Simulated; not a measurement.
# Ag_Zn (+1) in a 72-atom cell of ZnO (P6_3mc)

One charge state (+1) of a substitutional impurity in ZnO (P6_3mc), run in a cell of 72 host atoms with 1 Zn taken out and 1 Ag put in.

Main program and level: unnamed code; plane-wave PAW DFT, r2SCAN; relaxation and single points of a defect supercell at fixed charge in a uniform background.

### 1. Set-up

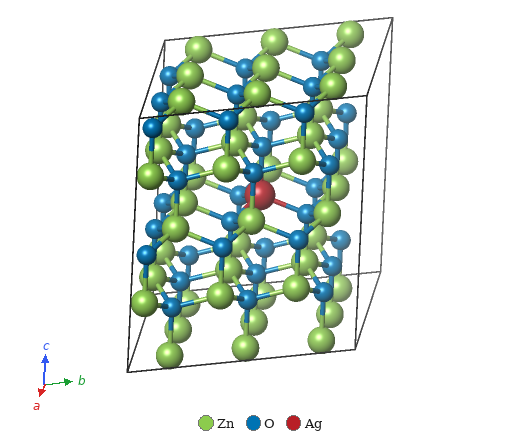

The starting structure, seen slightly off an axis (zinc green, oxygen blue, silver red). Some periodic images of atoms are drawn too.

The cell holds 72 atoms: 35 Zn, 36 O and 1 Ag. Its edges and angles: a = 9.705 Å, b = 9.705 Å, c = 10.424 Å, α = 90.0°, β = 90.0°, γ = 120.0°. It derives from ZnO (space group P6_3mc). Nearest the centre at fractional (0.444, 0.556, 0.500): Ag38 at 0.00 Å, O11 at 1.97 Å, O43 at 1.97 Å, O35 at 1.97 Å, O40 at 1.98 Å, Zn9 at 3.21 Å, Zn41 at 3.21 Å, Zn13 at 3.21 Å. The cell carries charge +1.

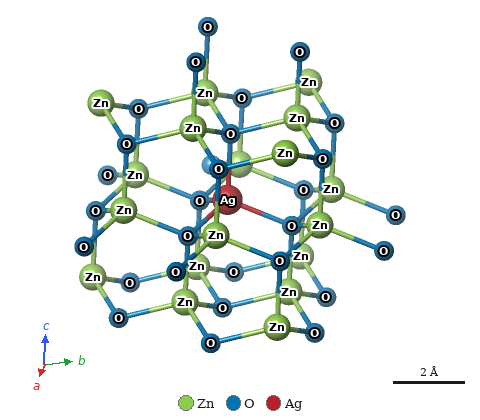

The atoms within 5 Å of the centre.

As a file:

```xyz
72
Lattice="9.7047 0.0000 0.0000 -4.8523 8.4045 0.0000 0.0000 0.0000 10.4244" Properties=species:S:1:pos:R:3 pbc="T T T"
Zn    1.6174    0.9338    2.6083
Zn    0.0000    1.8677    0.0022
O     1.6174    0.9338    4.5862
O     0.0000    1.8677    1.9801
Zn    1.6174    0.9338    7.8205
Zn    0.0000    1.8677    5.2144
O     1.6174    0.9338    9.7984
O     0.0000    1.8677    7.1923
Zn    0.0000    3.7353    2.6083
Zn   -1.6174    4.6692    0.0022
O     0.0000    3.7353    4.5862
O    -1.6174    4.6692    1.9801
Zn    0.0000    3.7353    7.8205
Zn   -1.6174    4.6692    5.2144
O     0.0000    3.7353    9.7984
O    -1.6174    4.6692    7.1923
Zn   -1.6174    6.5368    2.6083
Zn   -3.2349    7.4707    0.0022
O    -1.6174    6.5368    4.5862
O    -3.2349    7.4707    1.9801
Zn   -1.6174    6.5368    7.8205
Zn   -3.2349    7.4707    5.2144
O    -1.6174    6.5368    9.7984
O    -3.2349    7.4707    7.1923
Zn    4.8523    0.9338    2.6083
Zn    3.2349    1.8677    0.0022
O     4.8523    0.9338    4.5862
O     3.2349    1.8677    1.9801
Zn    4.8523    0.9338    7.8205
Zn    3.2349    1.8677    5.2144
O     4.8523    0.9338    9.7984
O     3.2349    1.8677    7.1923
Zn    3.2349    3.7353    2.6083
Zn    1.6174    4.6692    0.0022
O     3.2349    3.7353    4.5862
O     1.6174    4.6692    1.9801
Zn    3.2349    3.7353    7.8205
Ag    1.6174    4.6692    5.2144
O     3.2349    3.7353    9.7984
O     1.6174    4.6692    7.1923
Zn    1.6174    6.5368    2.6083
Zn    0.0000    7.4707    0.0022
O     1.6174    6.5368    4.5862
O     0.0000    7.4707    1.9801
Zn    1.6174    6.5368    7.8205
Zn    0.0000    7.4707    5.2144
O     1.6174    6.5368    9.7984
O     0.0000    7.4707    7.1923
Zn    8.0872    0.9338    2.6083
Zn    6.4698    1.8677    0.0022
O     8.0872    0.9338    4.5862
O     6.4698    1.8677    1.9801
Zn    8.0872    0.9338    7.8205
Zn    6.4698    1.8677    5.2144
O     8.0872    0.9338    9.7984
O     6.4698    1.8677    7.1923
Zn    6.4698    3.7353    2.6083
Zn    4.8523    4.6692    0.0022
O     6.4698    3.7353    4.5862
O     4.8523    4.6692    1.9801
Zn    6.4698    3.7353    7.8205
Zn    4.8523    4.6692    5.2144
O     6.4698    3.7353    9.7984
O     4.8523    4.6692    7.1923
Zn    4.8523    6.5368    2.6083
Zn    3.2349    7.4707    0.0022
O     4.8523    6.5368    4.5862
O     3.2349    7.4707    1.9801
Zn    4.8523    6.5368    7.8205
Zn    3.2349    7.4707    5.2144
O     4.8523    6.5368    9.7984
O     3.2349    7.4707    7.1923
```

Screening for the image-charge correction: ε∞ = (5.30, 5.30, 5.34), ε0 = (10.07, 10.07, 10.93), from a response run on this crystal (DFPT, PBEsol) at that run's own cell.

The cell's shortest repeat is 9.7 Å.

The total moment is held at 2 μB.

### 2. Relaxation, r2SCAN

Random displacements of about 0.05 Å break the site symmetry at the start, so that the relaxation can reach a distorted minimum if there is one. Forces are taken at one point at (¼, ¼, ¼). The cell holds 1 electron fewer than the neutral one, with a uniform background that keeps it neutral on the whole. The moment is locked at 2 μB to get this spin state; other moments, where tried, are runs of their own.

Contents of qp1_M2.relax/input.yaml:

```yaml
crystal:
  lattice:
    - [3.23489549, 0.0, 0.0]
    - [-1.61744775, 2.80150168, 0.0]
    - [0.0, 0.0, 5.2122085]
  atoms:
    - { symbol: Zn, position: [0.66666667, 0.33333333, 0.50041752] }
    - { symbol: Zn, position: [0.33333333, 0.66666667, 0.00041752] }
    - { symbol: O, position: [0.66666667, 0.33333333, 0.87989248] }
    - { symbol: O, position: [0.33333333, 0.66666667, 0.37989248] }
  supercell: [3, 3, 2]
  defects: [{ substitution: { at: 37, symbol: Ag } }]
total_charge: 1
basis:
  ecutwfc: 500
  xc_grid: 2
hamiltonian:
  xc: r2scan
  pseudopotentials: { kind: paw, paw: { folder: soft_1 } }
kpoints:
  mp_grid: { grid: [1, 1, 1], shift: [0.25, 0.25, 0.25] }
magnetization:
  spin_polarized: true
  initial_magnetization: 2
  spin_locking: { lock_magnetization: hard }
scf:
  occupations: { method: fixed }
  max_iter: 100
output:
  forces: true
  charged_corrections: { epsilon: [5.3, 5.3, 5.34], static_epsilon: [10.07, 10.07, 10.93] }
relax:
  f_tol: 0.02
  max_steps: 80
  random_displacement: { amplitude: 0.05, seed: 2421 }
checkpoint:
  write: "../qp1_M2.relax.run"
  compress: false
  write_wavefunctions: true
  write_every: 100000
```

The run is started by

```bash
$ dft run input.yaml --threads 8 --pin off --max-ram 15073MiB --backend cpu --events-out ev --progress --plain --runs-dir out
```

Numbers of over 12 decimals in the logs are rounded to 6 here.

Output:

```text
[... repeated set-up lines and file paths are left out, and long positions are rounded to six places ...]
Warning: This run holds its total moment fixed (magnetization.spin_locking.lock_magnetization: hard) and mixes its density by anderson or broyden (scf.mixing.algorithm, typed or taken by auto). [...]
Engine: dft, aarch64-unknown-linux-gnu
Pseudopotentials: kind: paw
Pseudopotential: Zn, paw, valence charge 12, recommended cutoff 500 eV (meta_gga), soft_1/Zn.paw
Pseudopotential: O, paw, valence charge 6, recommended cutoff 500 eV (meta_gga), soft_1/O.paw
Pseudopotential: Ag, paw, valence charge 19, recommended cutoff 500 eV (meta_gga), soft_1/Ag.paw
Functional definition: r2SCAN
  parameter k0 = 0.174
  parameter k1 = 0.065
  parameter a1 = 4.9479
  exchange = r2scan_x(k0 = k0, k1 = k1, a1 = a1)
  correlation = r2scan_c
Crystal: 72 atoms, lattice volume = 850.248 Å³
Basis set: ecut = 500 eV, 21561 PW (Γ), exchange–correlation on 144×144×160 points (8 copies of the dense FFT grid, shifted against one another)
Bands: 400, of which v1, the nominal top of the filled ones, is band 327 counted from 1 (326 counted from 0)
Symmetry: 1 space group operations
k-points: 1
Non-local potential: Zn, projectors of the file, l = 0: 2, l = 1: 2, l = 2: 3, l = 3: 1
Non-local potential: O, projectors of the file, l = 0: 2, l = 1: 2, l = 2: 1
Non-local potential: Ag, projectors of the file, l = 0: 3, l = 1: 2, l = 2: 2, l = 3: 1
PAW form: soft (Blöchl's): semilocal exchange-correlation on the pseudo side does not see the compensation charge
PAW frozen core: Zn, regenerated for the run's functional (the file was generated under x = pbe(κ = 0.804, μ = 0.219515), c = pbe(β = 0.066725))
PAW frozen core: O, regenerated for the run's functional (the file was generated under x = pbe(κ = 0.804, μ = 0.219515), c = pbe(β = 0.066725))
PAW frozen core: Ag, regenerated for the run's functional (the file was generated under x = pbe(κ = 0.804, μ = 0.219515), c = pbe(β = 0.066725))
PAW one-centre angular grid: Zn, 590 points (default); XC on 160 Gauss nodes
PAW one-centre angular grid: O, 302 points (default); XC on 160 Gauss nodes
PAW one-centre angular grid: Ag, 590 points (default); XC on 160 Gauss nodes
Initial density: superposition of atomic densities (chi_scale 0.1, normalization cell, long waves kept (reshape's long-wave potential 0.04 eV rms))
Starting moments: Σ|m| = 2 μB on 72 of 72 sites
Initial wavefunctions: pseudopotential atomic-orbital guess
Functional: x = r2scan, c = r2scan; τ floored in thin density (d = 2e-4 eV/Å³)
SCF iter   1: F=—  HF=-144517.056120 eV  |F-HF|=—  |Δ(HF+E_count)|=         —  Δρ=6.79e-2 (↑6.27e-2 ↓6.79e-2)  dr2=7.58e1  dr2_τ=4.39e-1  dr2_m=8.58e-1  M=2.000 μB ∫|m|=2.166 μB  β_m=1.20  ethr=3.10e-3  ⟨swp⟩=4.0  Hψ=2914  notcnv=0  defer=136
preconditioner: auto → Resta (q_TF=auto, 2.612 Å⁻¹)  ε∞=5.8  [insulator: Δε(μ)=0.149 eV  Ē_g=14.786 eV  n_scr=242 (ndim 8)  ℏωp=32.4 eV  f_vac=0.000  ε∞_Penn≈5.8]
spin=Collinear: Resta preconditioning applied to the charge; magnetization (m = ρ↑ − ρ↓) channel mixes plain (no charge-response kernel on spin).
SCF iter   2: F=—  HF=-144499.868592 eV  |F-HF|=—  |Δ(HF+E_count)|=    1.72e1  Δρ=3.48e-2 (↑3.48e-2 ↓3.38e-2)  dr2=2.47e1  dr2_τ=9.11e-2  dr2_m=1.26e-2  M=2.000 μB ∫|m|=2.246 μB  β_m=1.20  ethr=3.10e-3  ⟨swp⟩=2.0  Hψ=1491  notcnv=0  defer=140  κ⁻¹=1.0e0(r=1)
SCF iter   3: F=—  HF=-144496.995517 eV  |F-HF|=—  |Δ(HF+E_count)|=    2.87e0  Δρ=9.36e-3 (↑9.28e-3 ↓9.36e-3)  dr2=2.79e0  dr2_τ=2.05e-2  dr2_m=1.38e-2  M=2.000 μB ∫|m|=2.209 μB  β_m=1.20  ethr=3.10e-3  ⟨swp⟩=2.5  Hψ=1364  notcnv=0  defer=140  κ⁻¹=4.3e-2(r=2)
SCF iter   4: F=—  HF=-144496.528642 eV  |F-HF|=—  |Δ(HF+E_count)|=   4.67e-1  Δρ=5.70e-3 (↑5.63e-3 ↓5.70e-3)  dr2=9.61e-1  dr2_τ=8.82e-3  dr2_m=2.04e-3  M=2.000 μB ∫|m|=2.223 μB  β_m=1.20  ethr=4.27e-4  ⟨swp⟩=2.0  Hψ=1465  notcnv=0  defer=142  κ⁻¹=1.1e-2(r=3)
SCF iter   5: F=—  HF=-144496.924528 eV  |F-HF|=—  |Δ(HF+E_count)|=   3.96e-1  Δρ=3.90e-3 (↑3.90e-3 ↓3.67e-3)  dr2=2.07e-1  dr2_τ=2.13e-3  dr2_m=2.81e-3  M=2.000 μB ∫|m|=2.238 μB  β_m=1.20  ethr=1.47e-4  ⟨swp⟩=2.0  Hψ=1325  notcnv=0  defer=142  κ⁻¹=1.8e-3(r=4)
SCF iter   6: F=—  HF=-144497.048130 eV  |F-HF|=—  |Δ(HF+E_count)|=   1.24e-1  Δρ=2.59e-3 (↑2.46e-3 ↓2.59e-3)  dr2=9.78e-2  dr2_τ=6.82e-4  dr2_m=8.65e-4  M=2.000 μB ∫|m|=2.231 μB  β_m=1.20  ethr=3.17e-5  ⟨swp⟩=2.5  Hψ=1326  notcnv=0  defer=142  κ⁻¹=8.1e-4(r=5)
SCF iter   7: F=—  HF=-144497.052692 eV  |F-HF|=—  |Δ(HF+E_count)|=   4.56e-3  Δρ=6.74e-4 (↑6.51e-4 ↓6.74e-4)  dr2=9.72e-3  dr2_τ=1.00e-4  dr2_m=1.24e-4  M=2.000 μB ∫|m|=2.231 μB  β_m=1.20  ethr=1.50e-5  ⟨swp⟩=2.5  Hψ=1324  notcnv=0  defer=142  κ⁻¹=1.4e-4(r=6)
SCF iter   8: F=—  HF=-144497.041313 eV  |F-HF|=—  |Δ(HF+E_count)|=   1.14e-2  Δρ=3.91e-4 (↑3.87e-4 ↓3.91e-4)  dr2=2.26e-3  dr2_τ=2.84e-5  dr2_m=2.34e-5  M=2.000 μB ∫|m|=2.236 μB  β_m=1.20  ethr=1.49e-6  ⟨swp⟩=2.0  Hψ=1278  notcnv=0  defer=142  κ⁻¹=3.5e-5(r=7)
SCF iter   9: F=—  HF=-144497.045380 eV  |F-HF|=—  |Δ(HF+E_count)|=   4.07e-3  Δρ=3.57e-4 (↑3.25e-4 ↓3.57e-4)  dr2=1.24e-3  dr2_τ=1.21e-5  dr2_m=1.12e-5  M=2.000 μB ∫|m|=2.237 μB  β_m=1.20  ethr=3.45e-7  ⟨swp⟩=2.0  Hψ=1325  notcnv=0  defer=142  κ⁻¹=6.2e-6(r=8)
SCF iter  10: F=—  HF=-144497.050969 eV  |F-HF|=—  |Δ(HF+E_count)|=   5.59e-3  Δρ=1.96e-4 (↑1.96e-4 ↓1.89e-4)  dr2=5.56e-4  dr2_τ=3.39e-6  dr2_m=3.06e-6  M=2.000 μB ∫|m|=2.235 μB  β_m=1.20  ethr=1.90e-7  ⟨swp⟩=2.0  Hψ=1325  notcnv=0  defer=142  κ⁻¹=5.1e-6(r=8)
SCF iter  11: F=—  HF=-144497.051348 eV  |F-HF|=—  |Δ(HF+E_count)|=   3.79e-4  Δρ=1.29e-4 (↑1.29e-4 ↓1.27e-4)  dr2=2.98e-4  dr2_τ=1.32e-6  dr2_m=1.28e-6  M=2.000 μB ∫|m|=2.235 μB  β_m=1.20  ethr=8.51e-8  ⟨swp⟩=2.0  Hψ=1288  notcnv=0  defer=142  κ⁻¹=2.1e-5(r=8)
SCF iter  12: F=—  HF=-144497.051230 eV  |F-HF|=—  |Δ(HF+E_count)|=   1.17e-4  Δρ=4.01e-5 (↑3.90e-5 ↓4.01e-5)  dr2=3.60e-5  dr2_τ=4.27e-7  dr2_m=6.58e-8  M=2.000 μB ∫|m|=2.235 μB  β_m=1.20  ethr=4.56e-8  ⟨swp⟩=2.0  Hψ=1231  notcnv=0  defer=142  κ⁻¹=3.4e-6(r=8)
SCF iter  13: F=—  HF=-144497.051221 eV  |F-HF|=—  |Δ(HF+E_count)|=   9.65e-6  Δρ=2.85e-5 (↑2.85e-5 ↓2.85e-5)  dr2=1.11e-5  dr2_τ=1.58e-7  dr2_m=2.21e-7  M=2.000 μB ∫|m|=2.235 μB  β_m=1.20  ethr=1.53e-9  ⟨swp⟩=3.5  Hψ=2204  notcnv=0  κ⁻¹=8.1e-5(r=8)
SCF iter  14: F=-144497.051230 eV  HF=-144497.051230 eV  |F-HF|=2.92e-7  |Δ(HF+E_count)|=   9.02e-6  Δρ=7.64e-6 (↑7.00e-6 ↓7.64e-6)  dr2=1.02e-6  dr2_τ=1.90e-8  dr2_m=4.70e-8  M=2.000 μB ∫|m|=2.235 μB  ethr=1.53e-9  ⟨swp⟩=3.0  Hψ=2115  notcnv=0
SCF 1 converged in 14 iterations: F = -144497.051230 eV  dr2 = 1.02e-6
[...]
relax step   7: F+E_penalty+E_count = -144499.24132099 eV  Δ(F+E_penalty+E_count) = -1.210e-3 eV  max|allowed force component| = 4.238e-2 eV/Å  Δτ_max = 0.0431 Å  (12 SCF iters, accepted)
relax step   8: F+E_penalty+E_count = -144499.24195765 eV  Δ(F+E_penalty+E_count) = -6.367e-4 eV  max|allowed force component| = 9.296e-3 eV/Å  Δτ_max = 0.0084 Å  (8 SCF iters, dr2 threshold 8.42e-7 eV, accepted)
iter 1 solved again at ethr=8.26e-11 eV; its pass at ethr=3.10e-3 eV (dr2=5.40e-7 eV) is discarded
SCF iter   1: F=—  HF=-144499.241958 eV  |F-HF|=—  |Δ(HF+E_count)|=         —  Δρ=3.98e-6 (↑3.23e-6 ↓3.98e-6)  dr2=5.41e-7  dr2_τ=4.52e-9  dr2_m=1.05e-8  M=2.000 μB ∫|m|=2.330 μB  β_m=1.20  ethr=8.26e-11  ⟨swp⟩=1.0  Hψ=2036  notcnv=0  defer=132
SCF iter   2: F=—  HF=-144499.241958 eV  |F-HF|=—  |Δ(HF+E_count)|=   1.56e-8  Δρ=2.59e-6 (↑2.59e-6 ↓2.59e-6)  dr2=3.10e-7  dr2_τ=1.87e-9  dr2_m=7.35e-10  M=2.000 μB ∫|m|=2.330 μB  β_m=1.20  ethr=8.26e-11  ⟨swp⟩=2.0  Hψ=988  notcnv=0  defer=132  κ⁻¹=1.0e0(r=1)
SCF iter   3: F=—  HF=-144499.241958 eV  |F-HF|=—  |Δ(HF+E_count)|=   3.42e-8  Δρ=1.76e-6 (↑1.54e-6 ↓1.76e-6)  dr2=1.20e-7  dr2_τ=9.15e-10  dr2_m=1.12e-9  M=2.000 μB ∫|m|=2.330 μB  β_m=1.20  ethr=4.74e-11  ⟨swp⟩=2.0  Hψ=1319  notcnv=0  defer=132  κ⁻¹=8.7e-2(r=2)
SCF iter   4: F=-144499.241958 eV  HF=-144499.241958 eV  |F-HF|=2.10e-9  |Δ(HF+E_count)|=   7.36e-9  Δρ=1.06e-6 (↑1.05e-6 ↓1.06e-6)  dr2=4.65e-8  dr2_τ=4.59e-10  dr2_m=1.37e-9  M=2.000 μB ∫|m|=2.330 μB  ethr=1.53e-11  ⟨swp⟩=3.0  Hψ=2030  notcnv=0
SCF 9 converged in 4 iterations: F = -144499.241958 eV  dr2 = 4.65e-8
relax step   9: F+E_penalty+E_count = -144499.24195782 eV  Δ(F+E_penalty+E_count) = -1.669e-7 eV  max|allowed force component| = 9.219e-3 eV/Å  Δτ_max = 0.0000 Å  (4 SCF iters, accepted)
NSCF: frozen V_eff on 1 k-points
the band table was solved once a step of the walk had ended and its energy, with any forces and stress, was formed, with the checks that follow a solve (3025 applications of the Hamiltonian). They found nothing against the state; [...]
iter 1 solved again at ethr=7.11e-12 eV; its pass at ethr=3.10e-3 eV (dr2=4.65e-8 eV) is discarded
SCF iter   1: F=—  HF=-144499.241958 eV  |F-HF|=—  |Δ(HF+E_count)|=         —  Δρ=1.06e-6 (↑1.05e-6 ↓1.06e-6)  dr2=4.65e-8  dr2_τ=4.59e-10  dr2_m=1.36e-9  M=2.000 μB ∫|m|=2.330 μB  β_m=1.20  ethr=7.11e-12  ⟨swp⟩=1.0  Hψ=2218  notcnv=0
SCF iter   2: F=-144499.241958 eV  HF=-144499.241958 eV  |F-HF|=1.28e-9  |Δ(HF+E_count)|=   5.12e-9  Δρ=8.33e-7 (↑7.93e-7 ↓8.33e-7)  dr2=3.34e-8  dr2_τ=1.97e-10  dr2_m=8.14e-11  M=2.000 μB ∫|m|=2.330 μB  ethr=7.10e-12  ⟨swp⟩=2.5  Hψ=1463  notcnv=0
SCF 10 converged in 2 iterations: F = -144499.241958 eV  dr2 = 3.34e-8
NSCF: frozen V_eff on 1 k-points
the band table was solved once a step of the walk had ended and its energy, with any forces and stress, was formed, with the checks that follow a solve (2261 applications of the Hamiltonian). They found nothing against the state; [...]
SCF converged after 2 iterations
Stability not checked: this state was not tested for a lower state beside it, because the mixer in use, unlike msr1, does not test its closes by its own steps (another_mixer; see scf.mixing.algorithm and scf.lower_state_search)
Magnetization: 2.0000 μB (328.0000 up, 326.0000 down)
Absolute magnetization: 2.3358 μB (∫|ρ↑−ρ↓|, with the PAW one-centre terms)
Spin contamination: 0.0082 ħ² per cell (⟨S²⟩ above its minimum at these occupations)
Per-site moments (μB) at R_I (Å): [(0.00295143, 0.809913), (0.00336317, 0.810330), (0.012334, 0.807664), [... 69 left out ...]
Free energy (F): -144499.241958 eV
Harris-Foulkes:  -144499.241958 eV  (|F-HF|=1.28e-9)
Internal energy: -144499.241958 eV  (E = F + TS)
E sigma→0 (E₀):  -144499.241958 eV
Fermi energy:    6.860103 (↑ 6.860103, ↓ 6.841617) eV
--- Per-component energies (eV) ---
  E_band       = 491.514419
  E_kinetic    = 11646.336777
  E_local      = -80596.158260  (includes V_loc(G=0)·N_el)
  E_nonlocal   = 31001.468417
  E_hartree    = 30635.876063
  E_xc         = -5117.452241
  E_vxc        = -5644.618049  (∫ρ·V_xc dr)
  E_paw        = -77051.318715  (= ΣΔE_a)
  E_vpaw       = -17523.276595  (= ΣTr[D̂ρ^β])
  E_aug_tail   = 0.011756  (compensation charges beyond the density's cutoff)
  E_vtau       = 335.998788  (kinetic-family band-sum trace: ∫τ·v_τ [+ j·A + Jᵃ·Aᵃ] dr)
  E_ewald      = -55009.954977
  E_core_change = -8.050777  (= ΣΔE_core)
  E_smearing   = -0.000000  (= −TS)
  E_closure    = -0.000000  (closes the sum)
  E_deformation_potential = 14.301906  (in the stress; not in F)
  Σ components = -144499.241958   (vs F -144499.241958, Δ=0.00e0)
--- Forces (eV/Å), atoms counted from 1 ---
  atom   1  Zn    -0.00020504     0.00222359    -0.00061081
  atom   2  Zn     0.00068196     0.00192127    -0.00109609
  [... 6 atoms left out ...]
  atom   9  Zn     0.00142123     0.00294204     0.00561254
  [... 1 atom left out ...]
  atom  11  O     -0.00124504     0.00272697    -0.00406321
  [... 1 atom left out ...]
  atom  13  Zn    -0.00165846     0.00151379    -0.00341780
  [... 19 atoms left out ...]
  atom  33  Zn    -0.00078142    -0.00003169    -0.00292717
  [... 1 atom left out ...]
  atom  35  O     -0.00703712     0.00152842     0.00425978
  [... 2 atoms left out ...]
  atom  38  Ag     0.00810340     0.00385369    -0.00338369
  [... 1 atom left out ...]
  atom  40  O      0.00221179    -0.00175336     0.00965074
  atom  41  Zn    -0.00227464    -0.00802137     0.00332588
  [... 1 atom left out ...]
  atom  43  O     -0.00353912     0.00170962    -0.00388749
  [... 1 atom left out ...]
  atom  45  Zn    -0.00085535     0.00040737    -0.00074691
  [... 27 atoms left out ...]
  max |Σ_I F_I| component: 2.80e-2 eV/Å
--- Charged-cell corrections in eV (Makov–Payne, q = +1.000 e, ε = [10.070, 10.070, 10.930]) ---
  F (periodic)     = -144499.241958  (uncorrected; the corrections below are reported, never added to it)
  E_corr1          = +0.209311  (monopole, q²α_M/2ε̄L, of the cell on which ε is isotropic)
  F Makov-Payne    = -144499.032647  (F + E_corr1; no measured alignment; for a localised charge, not one spread in a band: unchecked)
  no potential alignment in this run, which stands beside a crystal: run the host's input off dft write-host-input, and read the two finished runs by dft place-levels (neither reads a slab, a wire or a sheet, whose cell leaves a vacuum)
--- Band table (eV) ---
  k-point 0 ↑: bands = ["-86.6709", "-49.4607", "-49.2360", "-49.1520", [... 392 left out ...] "17.9796", "18.0081", "18.0406", "18.0885"]
  k-point 0 ↓: bands = ["-86.1475", "-48.8125", "-48.7297", "-48.7061", [... 392 left out ...] "17.9846", "18.0100", "18.0519", "18.0972"]
--- Relaxed structure (9 steps of the walk, 9 accepted, 0 SCFs on fresh bases) ---
  F+E_penalty+E_count = -144499.24195782 eV   max|allowed force component| = 9.219e-3 eV/Å
  atoms:
    - { symbol: Zn, position: [0.221765, 0.109888, 0.249465] }
    - { symbol: Zn, position: [0.110215, 0.220393, -0.001135] }
    [... 6 atoms left out ...]
    - { symbol: Zn, position: [0.217688, 0.440914, 0.245208] }
    [... 1 atom left out ...]
    - { symbol: O, position: [0.194733, 0.426977, 0.432840] }
    [... 1 atom left out ...]
    - { symbol: Zn, position: [0.218404, 0.442129, 0.753215] }
    [... 19 atoms left out ...]
    - { symbol: Zn, position: [0.555871, 0.443497, 0.245695] }
    [... 1 atom left out ...]
    - { symbol: O, position: [0.561611, 0.437224, 0.434996] }
    [... 2 atoms left out ...]
    - { symbol: Ag, position: [0.438178, 0.559580, 0.497025] }
    [... 1 atom left out ...]
    - { symbol: O, position: [0.445319, 0.558181, 0.702644] }
    - { symbol: Zn, position: [0.558051, 0.780814, 0.246834] }
    [... 1 atom left out ...]
    - { symbol: O, position: [0.570962, 0.802814, 0.435310] }
    [... 1 atom left out ...]
    - { symbol: Zn, position: [0.559777, 0.784206, 0.754262] }
    [... 27 atoms left out ...]
```

Wall time 7.6 min (8 threads of Arm Neoverse V1, shared host); peak memory 5.3 GiB; 59 min of CPU time.

(Continued in part 2 of 2.)

[Logs are printed without paths, hosts, clocks, repeated set-up lines and the standing remarks that a program may print on its own settings, such as how far it seeks lower states.]

[Hosts, paths, dates, database ids (printed as entryN), source tags and the programs' standing remarks are cut or masked in the printed files.]

[A defect's name tells the site on which it was built; relaxed atoms can leave that site.]

[For some hosts the program warned that the k-mesh of the response run may be too coarse for force constants and the static dielectric constant; such warnings are not shown here.]
